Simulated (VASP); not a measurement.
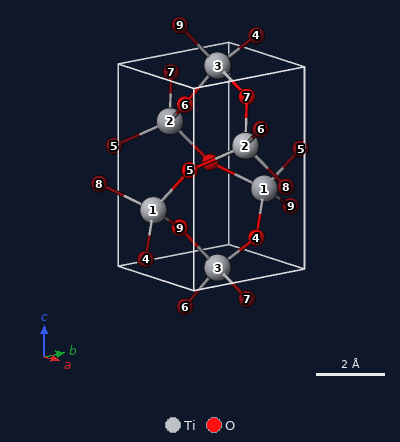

Figure 1. The structure (ball-and-stick view of the cell of the calculation, seen slightly off an axis; neighbours outside the cell are drawn fainter; atoms are numbered from 1 in the order of the input). An atom can appear more than once, as a periodic image. Near neighbours in the periodic cell (some may lie outside the picture): Ti has 4 O at 1.81 to 1.82 Å; O has 2 Ti at 1.81 to 1.82 Å.

# Run report: TiO2, dielectric calculation (part 1 of 2)

TiO2 (P3₁21, 9 atoms in the cell), computed with Kohn-Sham DFT of a periodic cell, LDA, VASP PAW LDA potentials, recommended, no spin polarisation (VASP 6.6.1).

The structure derives from a Materials Project entry. It belongs to a series of runs on one base structure; here: grid = ENCUT=500 k=2x2x2 EDIFF=1e-08 PREC=Accurate LREAL=False SIGMA=0.01.

**INCAR**
```
SYSTEM = TiO2
  PREC = Accurate
  ENCUT = 500
  EDIFF = 1E-8
  ISMEAR = 0
  SIGMA = 0.01
  LREAL = .FALSE.
  LASPH = .TRUE.
  NELM = 100
  ALGO = Normal
  ISIF = 2
  LWAVE = .FALSE.
  LCHARG = .FALSE.
  GGA = CA
  LEPSILON = .TRUE.
```

**KPOINTS**
```
Automatic mesh
0
G
  2 2 2
  0 0 0
```

**POSCAR**
```
TiO2
1.0
    5.5822227355      0.0000000000      0.0000000000
   -2.7911113678      4.8343466985      0.0000000000
    0.0000000000      0.0000000000      6.0824678800
Ti O
3 6
Direct
    0.4669367500      0.0000000000      0.3333333333
    0.0000000000      0.4669367500      0.6666666667
    0.5330632500      0.5330632500      0.0000000000
    0.5810657200      0.8514331800      0.1206639333
    0.7296325400      0.1485668200      0.5460027333
    0.2703674600      0.4189342800      0.7873306000
    0.8514331800      0.5810657200      0.8793360667
    0.1485668200      0.7296325400      0.4539972667
    0.4189342800      0.2703674600      0.2126694000
```

Hardware: 1 thread of Intel Xeon @ 2.50GHz (Skylake/Cascade Lake), 176 GiB of memory available, shared host.

Command:
```bash
cat potpaw_LDA.64/Ti_sv/POTCAR potpaw_LDA.64/O/POTCAR > POTCAR
mpirun -np 1 vasp_std > vasp.out
```

**OSZICAR**
```
N       E                     dE             d eps       ncg     rms          rms(c)
DAV:   1     0.102439032567E+04    0.10244E+04   -0.35597E+04   352   0.171E+03
DAV:   2     0.534722982423E+02   -0.97092E+03   -0.94988E+03   427   0.534E+02
DAV:   3    -0.970122796492E+02   -0.15048E+03   -0.14995E+03   455   0.209E+02
DAV:   4    -0.109437091120E+03   -0.12425E+02   -0.12413E+02   560   0.569E+01
DAV:   5    -0.110173330457E+03   -0.73624E+00   -0.73610E+00   520   0.103E+01    0.422E+01
DAV:   6    -0.875704351089E+02    0.22603E+02   -0.21127E+02   519   0.105E+02    0.183E+01
DAV:   7    -0.865069250637E+02    0.10635E+01   -0.43888E+01   493   0.397E+01    0.111E+01
DAV:   8    -0.863617121962E+02    0.14521E+00   -0.54870E+00   466   0.178E+01    0.361E+00
DAV:   9    -0.862274994706E+02    0.13421E+00   -0.12908E+00   485   0.837E+00    0.118E+00
DAV:  10    -0.862393276455E+02   -0.11828E-01   -0.11787E-01   453   0.260E+00    0.375E-01
[... 214 further cycles ...]
RMM:  18    -0.142397683820E+01   -0.34184E-05    0.71661E-05   817   0.274E-03    0.326E-04
RMM:  19    -0.142397808512E+01   -0.12469E-05    0.11636E-04   849   0.263E-03    0.309E-04
RMM:  20    -0.142397782040E+01    0.26472E-06    0.10232E-04   836   0.256E-03    0.286E-04
RMM:  21    -0.142397655623E+01    0.12642E-05    0.13564E-04   845   0.255E-03    0.200E-04
RMM:  22    -0.142397626798E+01    0.28825E-06    0.10170E-04   846   0.255E-03    0.132E-04
RMM:  23    -0.142397539688E+01    0.87110E-06    0.13050E-04   855   0.254E-03    0.680E-05
RMM:  24    -0.142397589379E+01   -0.49691E-06    0.10202E-04   868   0.253E-03    0.412E-05
RMM:  25    -0.142397530640E+01    0.58740E-06    0.12116E-04   845   0.252E-03    0.287E-05
RMM:  26    -0.142397516909E+01    0.13730E-06    0.10991E-04   845   0.252E-03    0.114E-05
RMM:  27    -0.142397572274E+01   -0.55364E-06    0.98382E-05   842   0.252E-03    0.618E-06
```

**Parts of OUTCAR**
```
SYSTEM = TiO2
   PREC = Accurate
   ENCUT = 500
   EDIFF = 1E-8
   ISMEAR = 0
   LREAL = .FALSE.
   LASPH = .TRUE.
   NELM = 100
   ISIF = 2
   GGA = CA
   LEPSILON = .TRUE.

 Found      4 irreducible k-points:

 Following reciprocal coordinates:
            Coordinates               Weight
  0.000000  0.000000  0.000000      1.000000
  0.500000  0.000000  0.000000      3.000000
  0.000000  0.000000  0.500000      1.000000
  0.500000  0.000000  0.500000      3.000000
   k-points           NKPTS =      4   k-points in BZ     NKDIM =      4   number of bands    NBANDS=     43
   number of dos      NEDOS =    301   number of ions     NIONS =      9
   total plane-waves  NPLWV =  84672
   dimension x,y,z NGX =    42 NGY =   42 NGZ =   48
   dimension x,y,z NGXF=    84 NGYF=   84 NGZF=   96
   ions per type =               3   6
   NGX,Y,Z   is equivalent  to a cutoff of  12.51, 12.51, 13.12 a.u.
   NGXF,Y,Z  is equivalent  to a cutoff of  25.02, 25.02, 26.24 a.u.
 SYSTEM =  TiO2
   PREC   = accura    normal or accurate (medium, high low for compatibility)
   ISTART =      0    job   : 0-new  1-cont  2-samecut
   ICHARG =      2    charge: 1-file 2-atom 10-const
   ISPIN  =      1    spin polarized calculation?
   LNONCOLLINEAR =      F non collinear calculations
   LSORBIT =      F    spin-orbit coupling
   LASPH  =      T    aspherical Exc in radial PAW
   ENCUT  =  500.0 eV  36.75 Ry    6.06 a.u.  10.18 10.18 11.09*2*pi/ulx,y,z
   NELM   =    100;   NELMIN=  2; NELMDL= -5     # of ELM steps
   EDIFF  = 0.1E-07   stopping-criterion for ELM
   LREAL  =      F    real-space projection
   EDIFFG = 0.1E-06   stopping-criterion for IOM
   NSW    =      0    number of steps for IOM
   IBRION =     -1    ionic relax: 0-MD 1-quasi-New 2-CG
   NFREE  =      0    steps in history (QN), initial steepest desc. (CG)
   ISIF   =      2    stress and relaxation
   ISYM   =      2    0-nonsym 1-usesym 2-fastsym
   POTIM  = 0.5000    time-step for ionic-motion
   TEBEG  =    0.0;   TEEND  =   0.0 temperature during run
   PSTRESS=    0.0 pullay stress
   NELECT =      72.0000    total number of electrons
   NUPDOWN=      -1.0000    fix difference up-down
   EMIN   =  10.00;   EMAX   =-10.00  energy-range for DOS
   EFERMI =   0.00;   METHOD = LEGACY
   ISMEAR =     0;   SIGMA  =   0.01  broadening in eV -4-tet -1-fermi 0-gaus
   EFERMI_NEDOS =   21; number of points for ismear=-14 and -15
   IALGO  =     38    algorithm
   IMIX   =      4    mixing-type and parameters
     AMIX     =   0.40;   BMIX     =  1.00
     AMIX_MAG =   1.60;   BMIX_MAG =  1.00
  volume/ion in A,a.u.               =      18.24       123.08
  Fermi-wavevector in a.u.,A,eV,Ry     =   1.243877  2.350587 21.051339  1.547230
  Thomas-Fermi vector in A             =   2.378168
   LORBIT       =      0    0 simple, 1 ext, 2 COOP (PROOUT), +10 PAW based schemes
   GGA     = CA    functional components
   LHFCALC =     F    Hartree Fock is set to
   AEXX    =    0.0000 exact exchange contribution
   IVDW    =     0    specifies the selected vdW correction
   LEPSILON=     T    determine dielectric tensor
   LRPA    =     F    only Hartree local field effects (RPA)
 non-spin polarized calculation
 Gauss-broadening in eV      SIGMA  =   0.01
  energy-cutoff  :      500.00
  volume of cell :      164.14
 maximum number of plane-waves:      4198
 NGX is ok and might be reduce to    42
   NGX = 21   NGY = 21   NGZ = 23

--------------------------------------- Ionic step        1  -------------------------------------------

 number of electron      72.0000000 magnetization

 E-fermi :  -1.1479     XC(G=0):  -8.6347     alpha+bet : -7.8062

 val. band max:       -1.3371840498   @ k =   0.0000   0.0000   0.5000
 cond. band min:       2.1084524584   @ k =   0.0000   0.0000   0.5000
 fundamental gap:      3.4456365081
 Fermi energy:        -1.1478703434

 k-point     1 :       0.0000    0.0000    0.0000
  band No.  band energies     occupation
      1     -55.9542      2.00000
      2     -55.9411      2.00000
      3     -55.9411      2.00000
      4     -32.7968      2.00000
      5     -32.7649      2.00000
      6     -32.7649      2.00000
      7     -32.7424      2.00000
      8     -32.7424      2.00000
      9     -32.6387      2.00000
     10     -32.6345      2.00000
     11     -32.6241      2.00000
     12     -32.6241      2.00000
     13     -17.0557      2.00000
     14     -16.4967      2.00000
     15     -16.4967      2.00000
     16     -16.3573      2.00000
     17     -16.3573      2.00000
     18     -16.3213      2.00000
     19      -4.2172      2.00000
     20      -4.2172      2.00000
     21      -4.1452      2.00000
     22      -4.0563      2.00000
     23      -4.0563      2.00000
     24      -3.8550      2.00000
     25      -3.8070      2.00000
     26      -3.6731      2.00000
     27      -3.6731      2.00000
     28      -2.6430      2.00000
     29      -2.6430      2.00000
     30      -2.4730      2.00000
     31      -2.2490      2.00000
     32      -2.1946      2.00000
     33      -2.1946      2.00000
     34      -1.6652      2.00000
     35      -1.6530      2.00000
     36      -1.6530      2.00000
     37       2.1618      0.00000
     38       2.7438      0.00000
     39       2.7438      0.00000
     40       3.1636      0.00000
     41       3.1636      0.00000
     42       3.3365      0.00000
     43       3.8573      0.00000

 k-point     2 :       0.5000    0.0000    0.0000
  band No.  band energies     occupation
      1     -55.9499      2.00000
      2     -55.9455      2.00000
      3     -55.9411      2.00000
      4     -32.7909      2.00000
      5     -32.7819      2.00000
      6     -32.7764      2.00000
      7     -32.7353      2.00000
      8     -32.7061      2.00000
      9     -32.6583      2.00000
     10     -32.6371      2.00000
     11     -32.6349      2.00000
     12     -32.6131      2.00000
     13     -16.8490      2.00000
     14     -16.6882      2.00000
     15     -16.5098      2.00000
     16     -16.3515      2.00000
     17     -16.3465      2.00000
     18     -16.3340      2.00000
     19      -4.2429      2.00000
     20      -4.1543      2.00000
     21      -4.1413      2.00000
     22      -4.1308      2.00000
     23      -4.0359      2.00000
     24      -3.9358      2.00000
     25      -3.5535      2.00000
     26      -3.4464      2.00000
     27      -3.3837      2.00000
     28      -3.2591      2.00000
     29      -2.8823      2.00000
     30      -2.6976      2.00000
     31      -2.3779      2.00000
     32      -2.1856      2.00000
     33      -2.1606      2.00000
     34      -2.1518      2.00000
     35      -1.5335      2.00000
     36      -1.3654      2.00000
     37       2.3935      0.00000
     38       2.3976      0.00000
     39       2.7131      0.00000
     40       3.3471      0.00000
     41       3.8319      0.00000
     42       3.9701      0.00000
     43       4.1281      0.00000

 k-point     3 :       0.0000    0.0000    0.5000
  band No.  band energies     occupation
      1     -55.9499      2.00000
      2     -55.9499      2.00000
      3     -55.9367      2.00000
      4     -32.7808      2.00000
      5     -32.7805      2.00000
      6     -32.7805      2.00000
      7     -32.7605      2.00000
      8     -32.6726      2.00000
      9     -32.6726      2.00000
     10     -32.6384      2.00000
     11     -32.6384      2.00000
     12     -32.6089      2.00000
     13     -16.8593      2.00000
     14     -16.8593      2.00000
     15     -16.3593      2.00000
     16     -16.3380      2.00000
     17     -16.3380      2.00000
     18     -16.3325      2.00000
     19      -4.2202      2.00000
     20      -4.2202      2.00000
     21      -4.2038      2.00000
     22      -4.0517      2.00000
     23      -4.0517      2.00000
     24      -3.9424      2.00000
     25      -3.7642      2.00000
     26      -3.4019      2.00000
     27      -3.4019      2.00000
     28      -2.9658      2.00000
     29      -2.9658      2.00000
     30      -2.8274      2.00000
     31      -2.3846      2.00000
     32      -2.3846      2.00000
     33      -1.9487      2.00000
     34      -1.3801      2.00000
     35      -1.3801      2.00000
     36      -1.3372      2.00000
     37       2.1085      0.00000
     38       2.5228      0.00000
     39       2.5228      0.00000
     40       2.9319      0.00000
     41       3.0047      0.00000
     42       3.0047      0.00000
     43       4.1679      0.00000
```

Time and hardware: the VASP run behind this (9 atoms in its input) took 16 min on one MPI rank of Intel Xeon Platinum 8259CL (Skylake/Cascade Lake). The machine was shared with other jobs, which can slow a run.
